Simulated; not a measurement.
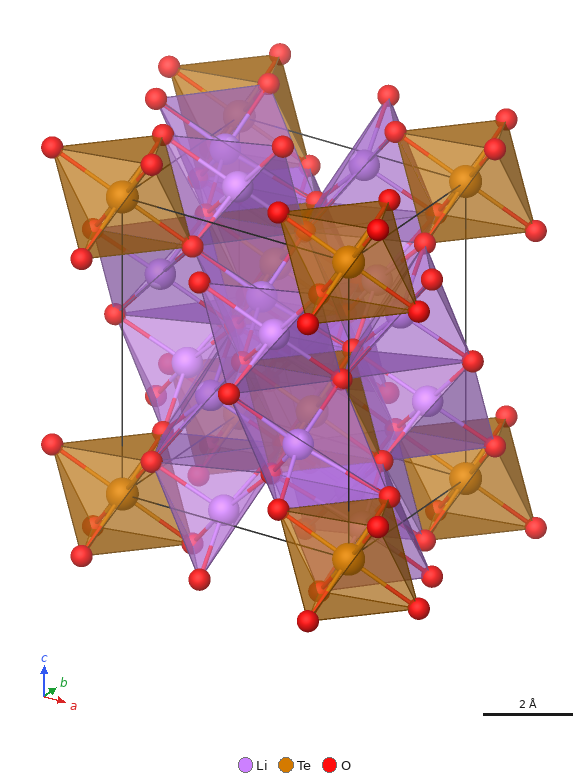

*The structure as given in the input (polyhedral view of the cell 3 times as large as that of the calculation, set on its symmetry axes, seen slightly off an axis; polyhedra are completed across the faces of the cell).*

Run report: Li6TeO6, field-gradient calculation (part 1 of 2)

System: Li6TeO6 (R-3, 13 atoms in the cell).
Method: DFT, PBE, plane-wave PAW, default files, with spin-orbit coupling, frozen cores.

It belongs to a series of runs on one base structure; here: spin-orbit coupling at the relaxed positions.

Input:
```yaml
crystal:
  lattice:
    - [3.9609992966, 2.2868840102, 2.31867]
    - [-3.9609992966, 2.2868840102, 2.31867]
    - [0.0, -4.5737680203, 2.31867]
  atoms:
    - { symbol: Li, position: [0.2964885818, 1.0879380066, 0.5936506994] }
    - { symbol: Li, position: [0.5936506994, 0.2964885818, 1.0879380066] }
    - { symbol: Li, position: [1.0879380066, 0.5936506994, 0.2964885818] }
    - { symbol: Li, position: [0.7035114182, -0.0879380066, 0.4063493006] }
    - { symbol: Li, position: [0.4063493006, 0.7035114182, -0.0879380066] }
    - { symbol: Li, position: [-0.0879380066, 0.4063493006, 0.7035114182] }
    - { symbol: Te, position: [0.0, 0.0, 0.0] }
    - { symbol: O, position: [0.2246397211, 0.3238088426, 0.9354428071] }
    - { symbol: O, position: [0.9354428071, 0.2246397211, 0.3238088426] }
    - { symbol: O, position: [0.3238088426, 0.9354428071, 0.2246397211] }
    - { symbol: O, position: [0.7753602789, 0.6761911574, 0.0645571929] }
    - { symbol: O, position: [0.0645571929, 0.7753602789, 0.6761911574] }
    - { symbol: O, position: [0.6761911574, 0.0645571929, 0.7753602789] }
kpoints:
  mp_grid: { grid: [5, 5, 5] }
scf:
  occupations: { method: fermi_dirac, width: 0.02 }
hamiltonian:
  xc: pbe
  pseudopotentials: { kind: paw_fr, frozen_core: stored }
output:
  forces: true
  stress: true
  populations: true
  efg: { quadrupole_moments_barn: { Li: -0.0401, O: -0.02558 } }
  write_density: true
  write_potential: true
  elf: true
  volumetric_format: npy
magnetization:
  noncollinear: true
  spin_orbit: true
```

Command:
```bash
dft run input.yaml --threads 1 --pin off --max-ram 3072MiB --backend cpu --events-out ev --progress --plain --runs-dir out
```

Log:
```
Engine: dft, x86_64-unknown-linux-gnu
Pseudopotentials: kind: paw_fr
Pseudopotential: Li, paw_fr, valence charge 3, recommended cutoff 420 eV (normal), Li.paw#standard-fr
Pseudopotential: Te, paw_fr, valence charge 16, recommended cutoff 420 eV (normal), Te.paw#standard-fr
Pseudopotential: O, paw_fr, valence charge 6, recommended cutoff 420 eV (normal), O.paw#standard-fr
Functional definition: PBE
  parameter kappa = 0.804
  parameter beta = 0.06672455060314922
  exchange = pbe_x(kappa = kappa, mu = beta*pi^2/3)
  correlation = pbe_c(beta = beta)
non-collinear run that drives no moment, with spin-orbit: no starting moment large enough to seed its density (crystal.atoms[].spin), no starting occupations that ask for one, no magnetisation constraint and no magnetic field, so the semilocal B_xc is pinned to zero
Crystal: 13 atoms, lattice volume = 126.020 Å³
Basis set: ecut = 420 eV, 2485 PW (Γ), exchange–correlation on 72×72×72 points (8 copies of the dense FFT grid, shifted against one another)
Bands: 96, of which v1, the nominal top of the filled ones, is band 70 counted from 1 (69 counted from 0)
Symmetry: 6 space group operations + 6 with time reversal
Magnetic group: BNS 148.18 (UNI 1248), of the structure as read, at distance tolerance 5.0e-5 Å
k-points: 23 of 125
Projection manifold: j_resolved (fully-relativistic pseudo-atomic orbitals)
Non-local potential: Li, projectors of the file, l = 0: 3, l = 1: 4, l = 2: 2
Non-local potential: Te, projectors of the file, l = 0: 2, l = 1: 4, l = 2: 4, l = 3: 4
Non-local potential: O, projectors of the file, l = 0: 2, l = 1: 4, l = 2: 2
PAW form: soft (Blöchl's): semilocal exchange-correlation on the pseudo side does not see the compensation charge
PAW one-centre angular grid: Li, 110 points (default); XC on 64 Gauss nodes
PAW one-centre angular grid: Te, 590 points (default); XC on 64 Gauss nodes
PAW one-centre angular grid: O, 110 points (default); XC on 64 Gauss nodes
Initial density: superposition of atomic densities (chi_scale 0.1, normalization cell, long waves kept (reshape's long-wave potential 0.01 eV rms))
Initial wavefunctions: pseudopotential atomic-orbital guess
Functional: x = pbe(κ = 0.804, μ = 0.2195149727645171), c = pbe(β = 0.06672455060314922)
SCF iter   1: F=—  HF=-11626.176518 eV  |F-HF|=—  |Δ(HF+E_count)|=         —  Δρ=7.70e-2  dr2=7.63e0  dr2_m=0.00e0 (ungated)  ethr=3.10e-3  |M|=0.00e0 ∫|m|=0.00e0 μB  |m|>n=0.0e0 m-floor=0.0e0 τ_xc=0.0e0  β_m=0.30  ⟨swp⟩=7.4  Hψ=5631  notcnv=0  defer=336
preconditioner: auto → Resta (q_TF=auto, 2.474 Å⁻¹)  ε∞=3.1  [insulator: Δε(μ)=3.847 eV  Ē_g=15.660 eV  σ=0.020 eV  W_gap=1.00  n_scr=24 (ndim 8)  ℏωp=22.9 eV  f_vac=0.000  D(μ)=0.00/eV (n_scr^D=0)  ε∞_Penn≈3.1]
spin=Noncollinear: Resta preconditioning applied to the charge; magnetization (m_x, m_y, m_z) channels mix plain (no charge-response kernel on spin).
SCF iter   2: F=—  HF=-11624.654074 eV  |F-HF|=—  |Δ(HF+E_count)|=    1.52e0  Δρ=4.95e-2  dr2=2.90e0  dr2_m=0.00e0 (ungated)  ethr=3.10e-3  |M|=0.00e0 ∫|m|=0.00e0 μB  |m|>n=0.0e0 m-floor=0.0e0 τ_xc=0.0e0  β_m=0.51  ⟨swp⟩=2.0  Hψ=1617  notcnv=0  defer=506
SCF iter   3: F=—  HF=-11623.930298 eV  |F-HF|=—  |Δ(HF+E_count)|=   7.24e-1  Δρ=1.49e-2  dr2=3.06e-1  dr2_m=0.00e0 (ungated)  ethr=3.10e-3  |M|=0.00e0 ∫|m|=0.00e0 μB  |m|>n=0.0e0 m-floor=0.0e0 τ_xc=0.0e0  β_m=0.61  ⟨swp⟩=2.0  Hψ=1288  notcnv=0  defer=506
SCF iter   4: F=—  HF=-11623.913967 eV  |F-HF|=—  |Δ(HF+E_count)|=   1.63e-2  Δρ=3.36e-3  dr2=3.26e-2  dr2_m=0.00e0 (ungated)  ethr=4.37e-4  |M|=0.00e0 ∫|m|=0.00e0 μB  |m|>n=0.0e0 m-floor=0.0e0 τ_xc=0.0e0  β_m=0.81  ⟨swp⟩=3.0  Hψ=1998  notcnv=0  defer=506
SCF iter   5: F=—  HF=-11623.926913 eV  |F-HF|=—  |Δ(HF+E_count)|=   1.29e-2  Δρ=8.80e-4  dr2=1.69e-3  dr2_m=0.00e0 (ungated)  ethr=4.65e-5  |M|=0.00e0 ∫|m|=0.00e0 μB  |m|>n=0.0e0 m-floor=0.0e0 τ_xc=0.0e0  β_m=0.90  ⟨swp⟩=3.0  Hψ=1311  notcnv=0  defer=506
SCF iter   6: F=—  HF=-11623.930027 eV  |F-HF|=—  |Δ(HF+E_count)|=   3.11e-3  Δρ=2.68e-4  dr2=1.32e-4  dr2_m=0.00e0 (ungated)  ethr=2.41e-6  |M|=0.00e0 ∫|m|=0.00e0 μB  |m|>n=0.0e0 m-floor=0.0e0 τ_xc=0.0e0  β_m=0.89  ⟨swp⟩=3.0  Hψ=1587  notcnv=0  defer=506
SCF iter   7: F=—  HF=-11623.930370 eV  |F-HF|=—  |Δ(HF+E_count)|=   3.43e-4  Δρ=8.35e-5  dr2=9.62e-6  dr2_m=0.00e0 (ungated)  ethr=1.89e-7  |M|=0.00e0 ∫|m|=0.00e0 μB  |m|>n=0.0e0 m-floor=0.0e0 τ_xc=0.0e0  β_m=0.94  ⟨swp⟩=2.0  Hψ=1564  notcnv=0  defer=506
SCF iter   8: F=—  HF=-11623.930497 eV  |F-HF|=—  |Δ(HF+E_count)|=   1.28e-4  Δρ=1.53e-5  dr2=2.29e-7  dr2_m=0.00e0 (ungated)  ethr=1.37e-8  |M|=0.00e0 ∫|m|=0.00e0 μB  |m|>n=0.0e0 m-floor=0.0e0 τ_xc=0.0e0  β_m=0.97  ⟨swp⟩=2.2  Hψ=1738  notcnv=0  defer=506
SCF iter   9: F=-11623.930500 eV  HF=-11623.930500 eV  |F-HF|=4.51e-8  |Δ(HF+E_count)|=   2.38e-6  Δρ=2.33e-6  dr2=5.44e-9  dr2_m=0.00e0 (ungated)  ethr=1.43e-10  |M|=0.00e0 ∫|m|=0.00e0 μB  |m|>n=0.0e0 m-floor=0.0e0 τ_xc=0.0e0  ⟨swp⟩=21.0  Hψ=9952  notcnv=0
SCF 1 converged in 9 iterations: F = -11623.930500 eV  dr2 = 5.44e-9
  greatest PAW one-centre occupation: 1.000 electrons in one spin orbital (limit 2), on the Li atom at site 5 (counted from 0), in its partial waves of l = 0
SCF converged after 9 iterations
Magnetization: |M| = 0.0000 μB,  M = (+0.0000, +0.0000, +0.0000) μB
Absolute magnetization: 0.0000 μB (∫|m|)
  site 0: m = (+0.0000, +0.0000, +0.0000) μB, |m| = 0.0000 μB  (R = 0.80 Å)
  site 1: m = (+0.0000, +0.0000, +0.0000) μB, |m| = 0.0000 μB  (R = 0.80 Å)
  site 2: m = (+0.0000, +0.0000, +0.0000) μB, |m| = 0.0000 μB  (R = 0.80 Å)
  site 3: m = (+0.0000, +0.0000, +0.0000) μB, |m| = 0.0000 μB  (R = 0.80 Å)
  site 4: m = (+0.0000, +0.0000, +0.0000) μB, |m| = 0.0000 μB  (R = 0.80 Å)
  site 5: m = (+0.0000, +0.0000, +0.0000) μB, |m| = 0.0000 μB  (R = 0.80 Å)
  site 6: m = (+0.0000, +0.0000, +0.0000) μB, |m| = 0.0000 μB  (R = 0.81 Å)
  site 7: m = (+0.0000, +0.0000, +0.0000) μB, |m| = 0.0000 μB  (R = 0.80 Å)
  site 8: m = (+0.0000, +0.0000, +0.0000) μB, |m| = 0.0000 μB  (R = 0.80 Å)
  site 9: m = (+0.0000, +0.0000, +0.0000) μB, |m| = 0.0000 μB  (R = 0.80 Å)
  site 10: m = (+0.0000, +0.0000, +0.0000) μB, |m| = 0.0000 μB  (R = 0.80 Å)
  site 11: m = (+0.0000, +0.0000, +0.0000) μB, |m| = 0.0000 μB  (R = 0.80 Å)
  site 12: m = (+0.0000, +0.0000, +0.0000) μB, |m| = 0.0000 μB  (R = 0.80 Å)
Free energy (F): -11623.930500 eV
Harris-Foulkes:  -11623.930500 eV  (|F-HF|=4.51e-8)
Internal energy: -11623.930500 eV  (E = F + TS)
E sigma→0 (E₀):  -11623.930500 eV
Fermi energy:    6.336101 eV
--- Per-component energies (eV) ---
  E_band       = -836.230687
  E_kinetic    = 1382.201576
  E_local      = -4864.078190  (includes V_loc(G=0)·N_el)
  E_nonlocal   = -218.291807
  E_hartree    = 2153.314799
  E_xc         = -639.112137
  E_vxc        = -762.725757  (∫ρ·V_xc dr)
  E_paw        = -5746.712667  (= ΣΔE_a)
  E_vpaw       = -679.981278  (= ΣTr[D̂ρ^β])
  E_aug_tail   = 0.014699  (compensation charges beyond the density's cutoff)
  E_ewald      = -3691.266772
  E_smearing   = -0.000000  (= −TS)
  E_closure    = 0.000000  (closes the sum)
  Σ components = -11623.930500   (vs F -11623.930500, Δ=0.00e0)
--- Forces (eV/Å), atoms counted from 1 ---
  atom   1  Li    -0.00071766    -0.00123772     0.00086304
  atom   2  Li     0.00143072    -0.00000265     0.00086304
  atom   3  Li    -0.00071306     0.00124037     0.00086304
  atom   4  Li     0.00071766     0.00123772    -0.00086304
  atom   5  Li    -0.00143072     0.00000265    -0.00086304
  atom   6  Li     0.00071306    -0.00124037    -0.00086304
  atom   7  Te     0.00000000     0.00000000     0.00000000
  atom   8  O     -0.00004905     0.00196510     0.00228475
  atom   9  O     -0.00167730    -0.00102503     0.00228475
  atom  10  O      0.00172635    -0.00094007     0.00228475
  atom  11  O      0.00004905    -0.00196510    -0.00228475
  atom  12  O      0.00167730     0.00102503    -0.00228475
  atom  13  O     -0.00172635     0.00094007    -0.00228475
  max |Σ_I F_I| component: 2.39e-18 eV/Å
--- Stress (GPa, compression-positive) ---
        2.254174      -0.000002       0.000000
        0.000002       2.254174       0.000000
       -0.000000       0.000000       2.527333
  P = ⅓ Tr σ = 2.3452 GPa (23.452 kbar)
--- PAW observables at the nuclei: V_zz in 10²¹ V/m², potentials from the cell's mean, atoms counted from 1 ---
  atom   1  Li V_zz =    -0.168909   η = 0.2551   by run symmetry: allowed   C_q = +0.1638 MHz
            electrostatic potential = -169.492169 V   contact ρ = none
  atom   2  Li V_zz =    -0.168909   η = 0.2551   by run symmetry: allowed   C_q = +0.1638 MHz
            electrostatic potential = -169.492169 V   contact ρ = none
  atom   3  Li V_zz =    -0.168909   η = 0.2551   by run symmetry: allowed   C_q = +0.1638 MHz
            electrostatic potential = -169.492169 V   contact ρ = none
  atom   4  Li V_zz =    -0.168909   η = 0.2551   by run symmetry: allowed   C_q = +0.1638 MHz
            electrostatic potential = -169.492169 V   contact ρ = none
  atom   5  Li V_zz =    -0.168909   η = 0.2551   by run symmetry: allowed   C_q = +0.1638 MHz
            electrostatic potential = -169.492169 V   contact ρ = none
  atom   6  Li V_zz =    -0.168909   η = 0.2551   by run symmetry: allowed   C_q = +0.1638 MHz
            electrostatic potential = -169.492169 V   contact ρ = none
  atom   7  Te V_zz =    +0.862716   η = 0.0000   by run symmetry: allowed
            electrostatic potential = -8649.538472 V   contact ρ = none
  atom   8  O  V_zz =   +10.989086   η = 0.0874   by run symmetry: allowed   C_q = -6.7970 MHz
            electrostatic potential = -621.352475 V   contact ρ = none
  atom   9  O  V_zz =   +10.989086   η = 0.0874   by run symmetry: allowed   C_q = -6.7970 MHz
            electrostatic potential = -621.352475 V   contact ρ = none
  atom  10  O  V_zz =   +10.989086   η = 0.0874   by run symmetry: allowed   C_q = -6.7970 MHz
            electrostatic potential = -621.352475 V   contact ρ = none
  atom  11  O  V_zz =   +10.989086   η = 0.0874   by run symmetry: allowed   C_q = -6.7970 MHz
            electrostatic potential = -621.352475 V   contact ρ = none
  atom  12  O  V_zz =   +10.989086   η = 0.0874   by run symmetry: allowed   C_q = -6.7970 MHz
            electrostatic potential = -621.352475 V   contact ρ = none
  atom  13  O  V_zz =   +10.989086   η = 0.0874   by run symmetry: allowed   C_q = -6.7970 MHz
            electrostatic potential = -621.352475 V   contact ρ = none
--- Band table (eV; the first three rows and the last of 23) ---
  k-point 0: bands = ["-37.9871", "-37.9871", "-37.9424", "-37.9424", "-37.9371", "-37.9371", "-37.9371", "-37.9371", "-37.9274", "-37.9274", "-37.9274", "-37.9274", "-33.2447", "-33.2447", "-33.2373", "-33.2373", "-31.8029", "-31.8029", "-31.7997", "-31.7997", "-31.7465", "-31.7465", "-14.0306", "-14.0306", "-11.9135", "-11.9135", "-11.8513", "-11.8513", "-11.8074", "-11.8074", "-11.0503", "-11.0503", "-11.0502", "-11.0502", "-4.1592", "-4.1592", "0.0323", "0.0323", "0.3326", "0.3326", "0.3691", "0.3691", "1.6049", "1.6049", "1.6183", "1.6183", "2.4287", "2.4287", "2.8696", "2.8696", "2.8701", "2.8701", "3.1690", "3.1690", "3.1699", "3.1699", "3.4768", "3.4768", "4.0837", "4.0837", "4.1381", "4.1381", "4.1480", "4.1480", "4.2182", "4.2182", "4.2392", "4.2392", "4.5158", "4.5158", "7.8834", "7.8834", "10.9627", "10.9627", "12.7047", "12.7047", "13.1922", "13.1922", "13.2336", "13.2336", "14.3906", "14.3906", "14.9076", "14.9076", "15.1017", "15.1017", "15.1343", "15.1343", "15.5130", "15.5130", "15.5224", "15.5224", "17.6768", "17.6768", "17.6806", "17.6806"]
  k-point 1: bands = ["-37.9834", "-37.9834", "-37.9456", "-37.9456", "-37.9423", "-37.9423", "-37.9386", "-37.9386", "-37.9260", "-37.9260", "-37.9227", "-37.9227", "-33.2446", "-33.2446", "-33.2372", "-33.2372", "-31.8028", "-31.8028", "-31.7997", "-31.7997", "-31.7465", "-31.7465", "-14.0036", "-14.0036", "-11.9627", "-11.9627", "-11.8853", "-11.8853", "-11.8187", "-11.8187", "-11.0416", "-11.0416", "-11.0106", "-11.0106", "-4.0544", "-4.0544", "-0.0946", "-0.0946", "0.1879", "0.1879", "0.3169", "0.3169", "1.6150", "1.6150", "1.8160", "1.8160", "2.3905", "2.3905", "2.7641", "2.7641", "2.9391", "2.9391", "3.2453", "3.2453", "3.4126", "3.4126", "3.6081", "3.6081", "3.8017", "3.8017", "3.9232", "3.9232", "4.0714", "4.0714", "4.2552", "4.2552", "4.3821", "4.3821", "4.5264", "4.5264", "8.2433", "8.2433", "10.7908", "10.7908", "12.4882", "12.4882", "13.0804", "13.0804", "13.3620", "13.3620", "14.1402", "14.1402", "14.6995", "14.6995", "14.8496", "14.8496", "15.5450", "15.5450", "15.7366", "15.7366", "15.9626", "15.9626", "17.4619", "17.4619", "17.7444", "17.7444"]
```

Timing: the run behind this (13 atoms in its input) took 50 s of wall time on one thread of AMD EPYC 9R14 (Zen 4), with a peak memory of 0.88 GiB. The host was shared with other jobs. The program was a development build.
